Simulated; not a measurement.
# CH₂OSSe: one molecule under many settings

How do the results and run time of CH₂OSSe respond when the settings are drawn wide?

The runs use an electronic-structure code, Gaussian basis; the settings change from run to run.

### Step 1. The geometry

An earlier PBE0-D4 in a triple-zeta def2 set relaxation fixed the geometry.

SMILES `O=C(S)[SeH]`, 6 atoms, charge 0, spin multiplicity 1.

Atoms are counted from 1 here; the program's logs count them from 0.

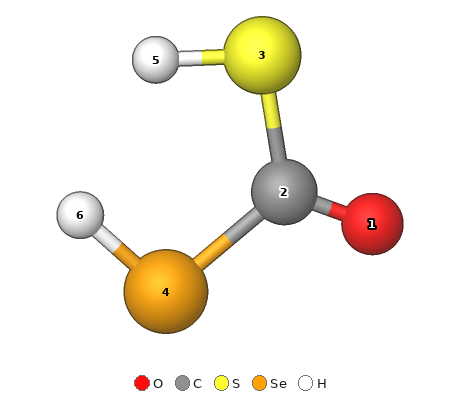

The structure; oxygen red, carbon grey, sulfur yellow, selenium orange, hydrogen white; atoms are numbered from 1 in the order of the file.

Coordinates:

```mol
CH2OSSe
  3D, bonds by distance, orders not assigned

  6  5  0  0  0  0  0  0  0  0999 V2000
   -0.7345   -1.5220    1.1411 O   0  0
   -0.2779   -0.6567    0.4627 C   0  0
    1.2419   -0.9145   -0.4152 S   0  0
   -1.2228    1.0338    0.3357 Se  0  0
    1.3258    0.2912   -0.9930 H   0  0
   -0.2904    1.7042   -0.5774 H   0  0
  1  2  8  0
  2  3  8  0
  2  4  8  0
  3  5  8  0
  4  6  8  0
M  END
```

### Step 2. wB97X-V/6-31G*

This run has density fitting with def2-universal-jkfit, the search for lower states set to off.

The input, in.yaml:

```yaml
crystal:
  periodic: [false, false, false]
  atoms:
    - {symbol: O, position_ang: [-0.734507, -1.521980, 1.141061]}
    - {symbol: C, position_ang: [-0.277924, -0.656748, 0.462726]}
    - {symbol: S, position_ang: [1.241873, -0.914481, -0.415205]}
    - {symbol: Se, position_ang: [-1.222761, 1.033767, 0.335720]}
    - {symbol: H, position_ang: [1.325764, 0.291173, -0.993046]}
    - {symbol: H, position_ang: [-0.290444, 1.704170, -0.577358]}
basis:
  gaussian: {orbitals: "6-31G*", fitting: {mean_field: def2-universal-jkfit}}
hamiltonian: {xc: {name: wB97X-V}}
scf: {lower_state_search: off}
```

Run with:

```bash
$ dft run in.yaml --threads 2 --pin off --events-out ev --progress --plain --max-ram 4352MiB
```

Output:

```text
Functional definition: wB97X-V
  name "wB97X-V"
  cite "Mardirossian & Head-Gordon, Phys. Chem. Chem. Phys. 16, 9904 (2014) doi:10.1039/C3CP54374A"
  cite "Becke, J. Chem. Phys. 107, 8554 (1997) doi:10.1063/1.475007"
  cite "Vydrov & Van Voorhis, J. Chem. Phys. 133, 244103 (2010) doi:10.1063/1.3521275"
  parameter omega = 0.3/bohr
  parameter cx = 0.167
  parameter cx1 = 0.603
  parameter cx2 = 1.194
  parameter css0 = 0.556
  parameter css1 = -0.257
  parameter cos0 = 1.219
  parameter cos1 = -1.850
  parameter b = 6.0
  parameter c = 0.01
  exchange = spin_sum(e_x_unif_sr(omega)*poly(b97_u_x, 1 - cx, cx1, cx2)) + cx*exact_x_sr(omega) + exact_x_lr(omega)
  correlation = spin_sum(e_c_pw_same_spin*poly(b97_u_same, css0, css1))
      + integral(e_c_pw_opposite_spin*poly(b97_u_opposite, cos0, cos1)) + vv10(b, c)
these checks for a lower state are left out or cut short: stability, starts, cluster_reference, orbital_swaps, neighbouring_geometries, increment
582 factors; integrals over basis functions are off by at most 6.9e-2 eV
582 factors; integrals over basis functions are off by at most 3.5e-7 eV
mean field evaluation 1: about -79279.8861 eV, gradient 4.5e1 eV
mean field evaluation 2: about -79275.5641 eV, gradient 7.0e1 eV
mean field evaluation 4: about -79283.9435 eV, gradient 1.1e0 eV
mean field evaluation 8: about -79283.9491 eV, gradient 5.0e-2 eV
mean field evaluation 16: about -79283.9491 eV, gradient 2.6e-5 eV
mean field -79283.94912628 eV, -2913.6313898000 hartree, gradient 4.2e-6 eV, S^2 0.000000; 0 other end points of the search recorded, 0 dependent functions left out
reference -79283.94912494 eV, -2913.6313897505 hartree; 33, 33 occupied and 55, 55 virtual orbitals, 582 factors
Total energy: -79283.94912494 eV, -2913.6313897505 hartree
Checks for a lower state left out: stability, starts, cluster_reference, orbital_swaps, neighbouring_geometries, increment
```

Run time: 2.4 s. Hardware: 2 threads of Intel Xeon Platinum 8259CL at 2.50GHz, shared host.

### Step 3. CAM-B3LYP/aug-cc-pVTZ

Options: multiplicity 3, atoms shaken by 0.08 Å, a point charge of 0.50 e beside it, D3(BJ) with three-body dispersion.

The input, in.yaml:

```yaml
crystal:
  periodic: [false, false, false]
  atoms:
    - {symbol: O, position_ang: [-0.729063, -1.360004, 1.150994]}
    - {symbol: C, position_ang: [-0.354952, -0.479685, 0.525970]}
    - {symbol: S, position_ang: [1.227267, -0.828129, -0.723021]}
    - {symbol: Se, position_ang: [-1.226377, 0.937889, 0.614198]}
    - {symbol: H, position_ang: [1.379366, 0.195534, -1.071966]}
    - {symbol: H, position_ang: [-0.226796, 1.837633, -0.462003]}
basis:
  gaussian: {orbitals: aug-cc-pVTZ, point_charges: [{charge: 0.50, position_ang: [3.974, 0.910, 0.488]}]}
magnetization: {spin_polarized: true, initial_magnetization: 2}
hamiltonian: {xc: {name: CAM-B3LYP}, dispersion: d3bjatm}
output: {forces: true}
```

Launched as before.

Output, cut to the lines that bear on the results:

```text
Functional definition: CAM-B3LYP
  name "CAM-B3LYP"
  cite "Yanai, Tew & Handy, Chem. Phys. Lett. 393, 51 (2004) doi:10.1016/j.cplett.2004.06.011"
  cite "Iikura, Tsuneda, Yanai & Hirao, J. Chem. Phys. 115, 3540 (2001) doi:10.1063/1.1383587"
  cite "Becke, Phys. Rev. A 38, 3098 (1988) doi:10.1103/PhysRevA.38.3098"
  cite "Lee, Yang & Parr, Phys. Rev. B 37, 785 (1988) doi:10.1103/PhysRevB.37.785"
  cite "Vosko, Wilk & Nusair, Can. J. Phys. 58, 1200 (1980) doi:10.1139/p80-159"
[...]
  # Exact exchange under (alpha + beta erf(omega r))/r, Becke's under what is left of 1/r.
[...]
1364 factors; their error is unknown
400 factors; integrals over basis functions are off by at most 8.2e-5 eV
[...]
mean field -79299.67456536 eV, -2914.2092890271 hartree, gradient 2.5e-5 eV, S^2 2.015034; 6 other end points of the search recorded, 0 dependent functions left out
[...]
reference -79299.67470130 eV, -2914.2092940228 hartree; 34, 32 occupied and 213, 215 virtual orbitals, 1364 factors
Total energy: -79299.81140100 eV, -2914.2143176439 hartree
Atom 0 at    -0.729063    -1.360004     1.150994 Å, force    -0.677757    -5.061614     2.682461 eV/Å
Atom 1 at    -0.354952    -0.479685     0.525970 Å, force     6.183166    -3.192740    -3.763870 eV/Å
Atom 2 at     1.227267    -0.828129    -0.723021 Å, force    -2.870740   -11.916472     5.359766 eV/Å
Atom 3 at    -1.226377     0.937889     0.614198 Å, force    -5.305890     7.477874     0.892599 eV/Å
Atom 4 at     1.379366     0.195534    -1.071966 Å, force     1.535581    12.498107    -4.292538 eV/Å
Atom 5 at    -0.226796     1.837633    -0.462003 Å, force     1.227950     0.288596    -0.851897 eV/Å
Dipole moment:    -0.554112     0.289606     0.104122 e Å
```

Wall time 71 s (2 threads of Intel Xeon Platinum 8259CL at 2.50GHz, shared host); peak memory 1.6 GiB.

Largest force 13.378 eV/Å, dipole 3.04 D, ⟨S²⟩ 2.015.

### Step 4. PBE/STO-3G

This run has atoms shaken by 0.03 Å, the search for lower states set to light.

The input, in.yaml:

```yaml
crystal:
  periodic: [false, false, false]
  atoms:
    - {symbol: O, position_ang: [-0.745510, -1.513808, 1.187568]}
    - {symbol: C, position_ang: [-0.300909, -0.669409, 0.482815]}
    - {symbol: S, position_ang: [1.273959, -0.912154, -0.416915]}
    - {symbol: Se, position_ang: [-1.185304, 1.025304, 0.328227]}
    - {symbol: H, position_ang: [1.318954, 0.298921, -0.956777]}
    - {symbol: H, position_ang: [-0.333742, 1.660258, -0.579514]}
basis:
  gaussian: {orbitals: STO-3G}
hamiltonian: {xc: {name: PBE}}
scf: {lower_state_search: light}
```

Launched as before.

Output:

```text
Functional definition: PBE
  name "PBE"
  cite "Perdew, Burke & Ernzerhof, Phys. Rev. Lett. 77, 3865 (1996) doi:10.1103/PhysRevLett.77.3865"
  parent pbe
  parameter kappa = 0.804
  parameter beta = 0.06672455060314922
  exchange = pbe_x(kappa = kappa, mu = beta*pi^2/3)
  correlation = pbe_c(beta = beta)
449 factors; integrals over basis functions are off by at most 2.4e-5 eV
mean field evaluation 1: about -78391.9534 eV, gradient 2.6e1 eV
mean field evaluation 2: about -78371.8531 eV, gradient 9.7e1 eV
mean field evaluation 4: about -78393.9192 eV, gradient 4.3e0 eV
mean field evaluation 8: about -78393.9457 eV, gradient 5.8e-2 eV
mean field -78393.94573716 eV, -2880.9243685157 hartree, gradient 6.1e-5 eV, S^2 0.000000; 0 other end points of the search recorded, 0 dependent functions left out
reference -78393.94575229 eV, -2880.9243690718 hartree; 33, 33 occupied and 6, 6 virtual orbitals, 449 factors
Total energy: -78393.94575229 eV, -2880.9243690718 hartree
```

Wall time 0.8 s (2 threads of Intel Xeon Platinum 8259CL at 2.50GHz, shared host).

### Step 5. r2SCAN50/cc-pVTZ-DK

Set apart from the defaults: atoms shaken by 0.08 Å, D3(BJ) with three-body dispersion, the search for lower states set to full.

The input, in.yaml:

```yaml
crystal:
  periodic: [false, false, false]
  atoms:
    - {symbol: O, position_ang: [-0.708552, -1.429562, 1.173508]}
    - {symbol: C, position_ang: [-0.297921, -0.482711, 0.400581]}
    - {symbol: S, position_ang: [1.101885, -0.926338, -0.600699]}
    - {symbol: Se, position_ang: [-1.212657, 1.064866, 0.266037]}
    - {symbol: H, position_ang: [1.416638, 0.372845, -1.020676]}
    - {symbol: H, position_ang: [-0.254085, 1.620001, -0.450752]}
basis:
  gaussian: {orbitals: cc-pVTZ-DK}
hamiltonian: {xc: {name: r2SCAN50}, dispersion: d3bjatm}
scf: {lower_state_search: full}
```

Launched as before.

Output, cut to the lines that bear on the results:

```text
Functional definition: r2SCAN50
  name "r2SCAN50"
  cite "Bursch, Neugebauer, Ehlert & Grimme, J. Chem. Phys. 156, 134105 (2022) doi:10.1063/5.0086040"
  cite "Furness, Kaplan, Ning, Perdew & Sun, J. Phys. Chem. Lett. 11, 8208 (2020) doi:10.1021/acs.jpclett.0c02405"
  cite "Furness, Kaplan, Ning, Perdew & Sun, J. Phys. Chem. Lett. 11, 9248 (2020) doi:10.1021/acs.jpclett.0c03077"
  parent r2scan
[...]
1300 factors; their error is unknown
[...]
mean field -80099.04211709 eV, -2943.5855047221 hartree, gradient 4.2e-5 eV, S^2 0.000000; 0 other end points of the search recorded, 0 dependent functions left out
reference -80099.04212213 eV, -2943.5855049075 hartree; 33, 33 occupied and 132, 132 virtual orbitals, 1300 factors
Total energy: -80099.09946074 eV, -2943.5876120627 hartree
Relativity: scalar
```

Wall time 6 s (2 threads of Intel Xeon Platinum 8259CL at 2.50GHz, shared host); peak memory 0.37 GiB.

### Step 6. BHLYP/cc-pVDZ

Set apart from the defaults: D3(BJ) dispersion, high accuracy.

The input, in.yaml:

```yaml
crystal:
  periodic: [false, false, false]
  atoms:
    - {symbol: O, position_ang: [-0.734507, -1.521980, 1.141061]}
    - {symbol: C, position_ang: [-0.277924, -0.656748, 0.462726]}
    - {symbol: S, position_ang: [1.241873, -0.914481, -0.415205]}
    - {symbol: Se, position_ang: [-1.222761, 1.033767, 0.335720]}
    - {symbol: H, position_ang: [1.325764, 0.291173, -0.993046]}
    - {symbol: H, position_ang: [-0.290444, 1.704170, -0.577358]}
basis:
  gaussian: {orbitals: cc-pVDZ}
hamiltonian: {xc: {name: BHLYP}, dispersion: d3bj}
accuracy: high
```

Same command.

Output:

```text
Functional definition: BHLYP
  name "BHLYP"
  cite "Becke, J. Chem. Phys. 98, 1372 (1993) doi:10.1063/1.464304"
  cite "Becke, Phys. Rev. A 38, 3098 (1988) doi:10.1103/PhysRevA.38.3098"
  cite "Lee, Yang & Parr, Phys. Rev. B 37, 785 (1988) doi:10.1103/PhysRevB.37.785"
  parameter a = 0.5
  exchange = (1 - a)*b88_x + a*exact_x
  correlation = lyp_c
1836 factors; integrals over basis functions are off by at most 4.6e-9 eV
mean field evaluation 1: about -79294.8576 eV, gradient 4.1e1 eV
mean field evaluation 2: about -79289.0334 eV, gradient 7.0e1 eV
mean field evaluation 4: about -79298.1207 eV, gradient 2.1e0 eV
mean field evaluation 8: about -79298.5120 eV, gradient 1.8e-1 eV
mean field evaluation 16: about -79298.5122 eV, gradient 6.3e-5 eV
mean field -79298.51221386 eV, -2914.1665733974 hartree, gradient 2.5e-8 eV, S^2 0.000000; 0 other end points of the search recorded, 0 dependent functions left out
reference -79298.51223673 eV, -2914.1665742376 hartree; 33, 33 occupied and 50, 50 virtual orbitals, 1836 factors
Total energy: -79298.76350081 eV, -2914.1758080222 hartree
```

It took 6.5 s on 2 threads of Intel Xeon Platinum 8259CL at 2.50GHz, shared host; peak memory 0.32 GiB.

[end of part 1 of 2]
